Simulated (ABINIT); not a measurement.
**Pb: positron calculation (part 1 of 2)**

Pb (1 atom in the cell), computed with Kohn-Sham DFT of a periodic cell, PBE, JTH PAW PBE v2.0, no spin polarisation (ABINIT 10.8.3).

The structure derives from an entry of the Crystallography Open Database.

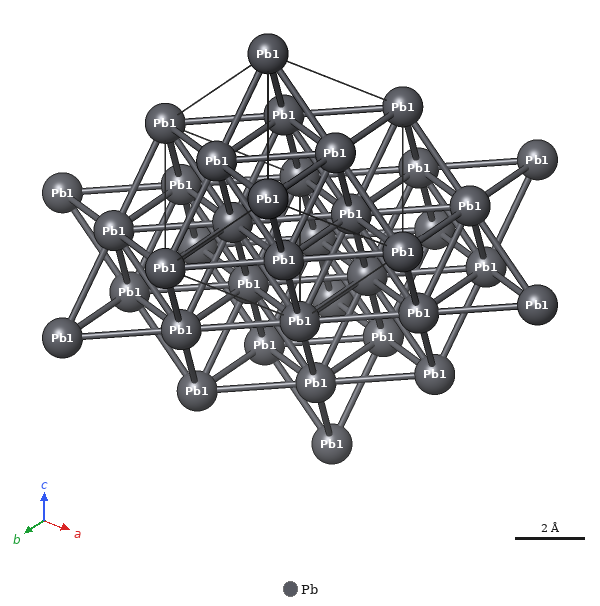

Fig. 1: The input geometry (ball-and-stick view of the cell 4 times as large as that of the calculation, set on its symmetry axes, repeated 2 × 2 × 1, seen at an oblique angle; atoms are numbered from 1 in the order of the input). Near neighbours in the crystal (not all of them lie inside the picture): Pb has 12 Pb at 3.50 Å.

**The input**
```
ndtset 2

pp_dirpath "./"
pseudos "Pb.GGA_PBE-JTH.xml"

acell 3.5002068511 3.5002068511 3.5002068511 Angstrom
rprim
     0.0000000000     0.7071067812     0.7071067812
     0.7071067812     0.0000000000     0.7071067812
     0.7071067812     0.7071067812     0.0000000000
ntypat 1
znucl 82
natom 1
typat 1
xred
            0.0            0.0            0.0

ecut 517.016339 eV
pawecutdg 38.0

ixc 11

nstep 80

iomode 3
prteig 0
prtebands 0
prtwf 0

kptopt1 1
ngkpt1 6 6 6
nshiftk1 1
shiftk1 0.0 0.0 0.0
nband1 11
occopt1 4
tsmear1 0.00499791
tolvrs1 1.0e-10
prtden1 1

positron2 1
ixcpositron2 3
getden2 1
kptopt2 0
nkpt2 1
kpt2 0.0 0.0 0.0
nband2 1
occopt2 2
occ2 1.0
posocc2 1.0
toldfe2 1.0e-9
optforces2 0
optstress2 0
prtden2 0
```

Command:
```bash
abinit run.abi > log 2>&1
```

**Log**
```
.Version 10.8.3 of ABINIT
 DATASET    1 : space group Fm -3 m (#225); Bravais cF (face-center cubic)
================================================================================
 Values of the parameters that define the memory need for DATASET  1.
     intxc =       0    ionmov =       0      iscf =      17    lmnmax =      18
     lnmax =       6     mgfft =      27  mpssoang =       3    mqgrid =    3001
     natom =       1  nloc_mem =       2    nspden =       1   nspinor =       1
    nsppol =       1      nsym =      48    n1xccc =       1    ntypat =       1
    occopt =       4   xclevel =       2
       mpw =         823          nfft =       19683          nkpt =          16
 PAW method is used; the additional fine FFT grid is defined by:
   mgfftf=        40    nfftf =     64000
================================================================================
================================================================================

 DATASET    2 : space group Fm -3 m (#225); Bravais cF (face-center cubic)
================================================================================
 Values of the parameters that define the memory need for DATASET  2.
     intxc =       0    ionmov =       0      iscf =      17    lmnmax =      18
     lnmax =       6     mgfft =      27  mpssoang =       3    mqgrid =    3001
     natom =       1  nloc_mem =       2    nspden =       1   nspinor =       1
    nsppol =       1      nsym =      48    n1xccc =       1    ntypat =       1
    occopt =       2   xclevel =       2
       mpw =         435          nfft =       19683          nkpt =           1
 PAW method is used; the additional fine FFT grid is defined by:
   mgfftf=        40    nfftf =     64000
================================================================================
================================================================================

--------------------------------------------------------------------------------
------------- Echo of variables that govern the present computation ------------
--------------------------------------------------------------------------------
 -outvars: echo values of preprocessed input variables --------
            acell      6.6144323326E+00  6.6144323326E+00  6.6144323326E+00 Bohr
              amu      2.07200000E+02
             ecut      1.90000000E+01 Hartree
           getden1          0
           getden2          1
              ixc          11
      ixcpositron1          1
      ixcpositron2          3
           jdtset        1    2
           kptopt1          1
           kptopt2          0
         kptrlatt        6    0    0      0    6    0      0    0    6
          kptrlen1     3.96865940E+01
          kptrlen2     3.00000000E+01
            natom           1
            nband1         11
            nband2          1
           ndtset           2
            ngfft          27      27      27
          ngfftdg          40      40      40
             nkpt1         16
             nkpt2          1
            nstep          80
             nsym          48
           ntypat           1
           occopt1          4
           occopt2          2
        optforces1          2
        optforces2          0
        optstress1          1
        optstress2          0
        pawecutdg      3.80000000E+01 Hartree
         positron1          0
         positron2          1
           prtden1          1
           prtden2          0
        prtebands           0
           prteig           0
            prtwf           0
            rprim      0.0000000000E+00  7.0710678120E-01  7.0710678120E-01
                       7.0710678120E-01  0.0000000000E+00  7.0710678120E-01
                       7.0710678120E-01  7.0710678120E-01  0.0000000000E+00
           shiftk1     0.00000000E+00  0.00000000E+00  0.00000000E+00
           shiftk2     5.00000000E-01  5.00000000E-01  5.00000000E-01
          spgroup         225
           toldfe1     0.00000000E+00 Hartree
           toldfe2     1.00000000E-09 Hartree
           tolvrs1     1.00000000E-10
           tolvrs2     0.00000000E+00
           tsmear1     4.99791000E-03 Hartree
           tsmear2     1.00000000E-02 Hartree
            typat      1
           useylm           1
            znucl       82.00000

================================================================================

 chkinp: Checking input parameters for consistency, jdtset=   1.

 chkinp: Checking input parameters for consistency, jdtset=   2.

================================================================================
== DATASET  1 ==================================================================

--- !DatasetInfo
iteration_state: {dtset: 1, }
dimensions: {natom: 1, nkpt: 16, mband: 11, nsppol: 1, nspinor: 1, nspden: 1, mpw: 823, }
cutoff_energies: {ecut:  19.0, pawecutdg:  38.0, }
electrons: {nelect:   1.40000000E+01, charge:   0.00000000E+00, occopt:   4.00000000E+00, tsmear:   4.99791000E-03, }
meta: {optdriver: 0, ionmov: 0, optcell: 0, iscf: 17, paral_kgb: 0, }
...

 Exchange-correlation functional for the present dataset will be:
  GGA: Perdew-Burke-Ernzerhof functional - ixc=11
  J.P.Perdew, K.Burke, M.Ernzerhof, PRL 77, 3865 (1996)

 Real(R)+Recip(G) space primitive vectors, cartesian coordinates (Bohr,Bohr^-1):
 R(1)=  0.0000000  4.6771100  4.6771100  G(1)= -0.1069036  0.1069036  0.1069036
 R(2)=  4.6771100  0.0000000  4.6771100  G(2)=  0.1069036 -0.1069036  0.1069036
 R(3)=  4.6771100  4.6771100  0.0000000  G(3)=  0.1069036  0.1069036 -0.1069036
 Unit cell volume ucvol=  2.0462691E+02 bohr^3
 Angles (23,13,12)=  6.00000000E+01  6.00000000E+01  6.00000000E+01 degrees

 Coarse grid specifications (used for wave-functions):

 getcut: wavevector=  0.0000  0.0000  0.0000  ngfft=  27  27  27
         ecut(hartree)=     19.000   => boxcut(ratio)=   2.00623

 Fine grid specifications (used for densities):

 getcut: wavevector=  0.0000  0.0000  0.0000  ngfft=  40  40  40
         ecut(hartree)=     38.000   => boxcut(ratio)=   2.17927

--- Pseudopotential description ------------------------------------------------
- pspini: atom type   1  psp file is ./Pb.GGA_PBE-JTH.xml
 Pseudopotential format is: paw10
 basis_size (lnmax)=  6 (lmn_size= 18), orbitals=   0   0   1   1   2   2
 Spheres core radius: rc_sph= 2.40264019
 Shapefunction is BESSEL type: shapef(r,l)=aa(1,l)*jl(q(1,l)*r)+aa(2,l)*jl(q(2,l)*r)
 Radius for shape functions =  2.00872932
 Compensation charge density is not taken into account in XC energy/potential

   3.29629720E+02                                ecore*ucvol(ha*bohr**3)
--------------------------------------------------------------------------------

================================================================================

--- !BeginCycle
iteration_state: {dtset: 1, }
solver: {iscf: 17, nstep: 80, nline: 4, wfoptalg: 10, }
tolerances: {tolvrs: 1.00E-10, }
...

     iter   Etot(hartree)      deltaE(h)  residm     nres2
 ETOT  1  -60.449724544549    -6.045E+01 3.832E+00 1.072E+00
 ETOT  2  -61.199046760295    -7.493E-01 2.725E-01 5.916E-01
 ETOT  3  -61.199100982354    -5.422E-05 1.068E-01 1.274E-01
 ETOT  4  -61.199072003996     2.898E-05 4.976E-02 2.431E-02
 ETOT  5  -61.199059283100     1.272E-05 4.944E-03 5.149E-04
 ETOT  6  -61.199061127263    -1.844E-06 7.843E-03 7.170E-05
 ETOT  7  -61.199061266405    -1.391E-07 3.555E-03 1.425E-05
 ETOT  8  -61.199061249845     1.656E-08 8.246E-04 6.219E-07
 ETOT  9  -61.199061253088    -3.243E-09 8.580E-04 3.287E-07
 ETOT 10  -61.199061252777     3.114E-10 1.713E-04 1.945E-09
 ETOT 11  -61.199061252882    -1.056E-10 1.444E-04 1.692E-10
 ETOT 12  -61.199061252880     2.608E-12 2.897E-05 3.633E-11

 At SCF step   12       nres2   =  3.63E-11 < tolvrs=  1.00E-10 =>converged.

 Cartesian components of stress tensor (hartree/bohr^3)
  sigma(1 1)= -7.12572028E-05  sigma(3 2)=  0.00000000E+00
  sigma(2 2)= -7.12572028E-05  sigma(3 1)=  0.00000000E+00
  sigma(3 3)= -7.12572028E-05  sigma(2 1)=  0.00000000E+00

--- !ResultsGS
iteration_state: {dtset: 1, }
comment   : Summary of ground state results
lattice_vectors:
- [  0.0000000,   4.6771100,   4.6771100, ]
- [  4.6771100,   0.0000000,   4.6771100, ]
- [  4.6771100,   4.6771100,   0.0000000, ]
lattice_lengths: [   6.61443,    6.61443,    6.61443, ]
lattice_angles: [ 60.000,  60.000,  60.000, ] # degrees, (23, 13, 12)
lattice_volume:   2.0462691E+02
convergence: {deltae:  2.608E-12, res2:  3.633E-11, residm:  2.897E-05, diffor: null, }
etotal    :  -6.11990613E+01
entropy   :   0.00000000E+00
fermie    :   2.74405175E-01
cartesian_stress_tensor: # hartree/bohr^3
- [ -7.12572028E-05,   0.00000000E+00,   0.00000000E+00, ]
- [  0.00000000E+00,  -7.12572028E-05,   0.00000000E+00, ]
- [  0.00000000E+00,   0.00000000E+00,  -7.12572028E-05, ]
pressure_GPa:   2.0965E+00
xred      :
- [  0.0000E+00,   0.0000E+00,   0.0000E+00, Pb]
cartesian_forces: # hartree/bohr
- [ -0.00000000E+00,  -0.00000000E+00,  -0.00000000E+00, ]
force_length_stats: {min:   0.00000000E+00, max:   0.00000000E+00, mean:   0.00000000E+00, }
...

 Integrated electronic density in atomic spheres:
 ------------------------------------------------
 Atom  Sphere_radius  Integrated_density
    1        2.40264         11.38970566

================================================================================

 ----iterations are completed or convergence reached----

 Mean square residual over all n,k,spin=   16.949E-08; max=  28.975E-06
 reduced coordinates (array xred) for    1 atoms
       0.000000000000      0.000000000000      0.000000000000
 rms dE/dt=  0.0000E+00; max dE/dt=  0.0000E+00; dE/dt below (all hartree)
    1       0.000000000000      0.000000000000      0.000000000000

 cartesian coordinates (angstrom) at end:
    1      0.00000000000000     0.00000000000000     0.00000000000000

 cartesian forces (hartree/bohr) at end:
    1     -0.00000000000000    -0.00000000000000    -0.00000000000000
 frms,max,avg= 0.0000000E+00 0.0000000E+00   0.000E+00  0.000E+00  0.000E+00 h/b

 cartesian forces (eV/Angstrom) at end:
    1     -0.00000000000000    -0.00000000000000    -0.00000000000000
 frms,max,avg= 0.0000000E+00 0.0000000E+00   0.000E+00  0.000E+00  0.000E+00 e/A
 length scales=  6.614432332605  6.614432332605  6.614432332605 bohr
              =  3.500206851100  3.500206851100  3.500206851100 angstroms
 Fermi (or HOMO) energy (hartree) =   0.27441   Average Vxc (hartree)=  -0.34671
 Eigenvalues (hartree) for nkpt=  16  k points:
 kpt#   1, nband= 11, wtk=  0.00463, kpt=  0.0000  0.0000  0.0000 (reduced coord)
  -0.35682   -0.35682   -0.35682   -0.35190   -0.35190   -0.16197    0.54224    0.54224
   0.54224    0.63043    0.68680
      occupation numbers for kpt#   1
   2.00000    2.00000    2.00000    2.00000    2.00000    2.00000    0.00000    0.00000
   0.00000    0.00000    0.00000
 prteigrs : prtvol=0 or 1, do not print more k-points.
```
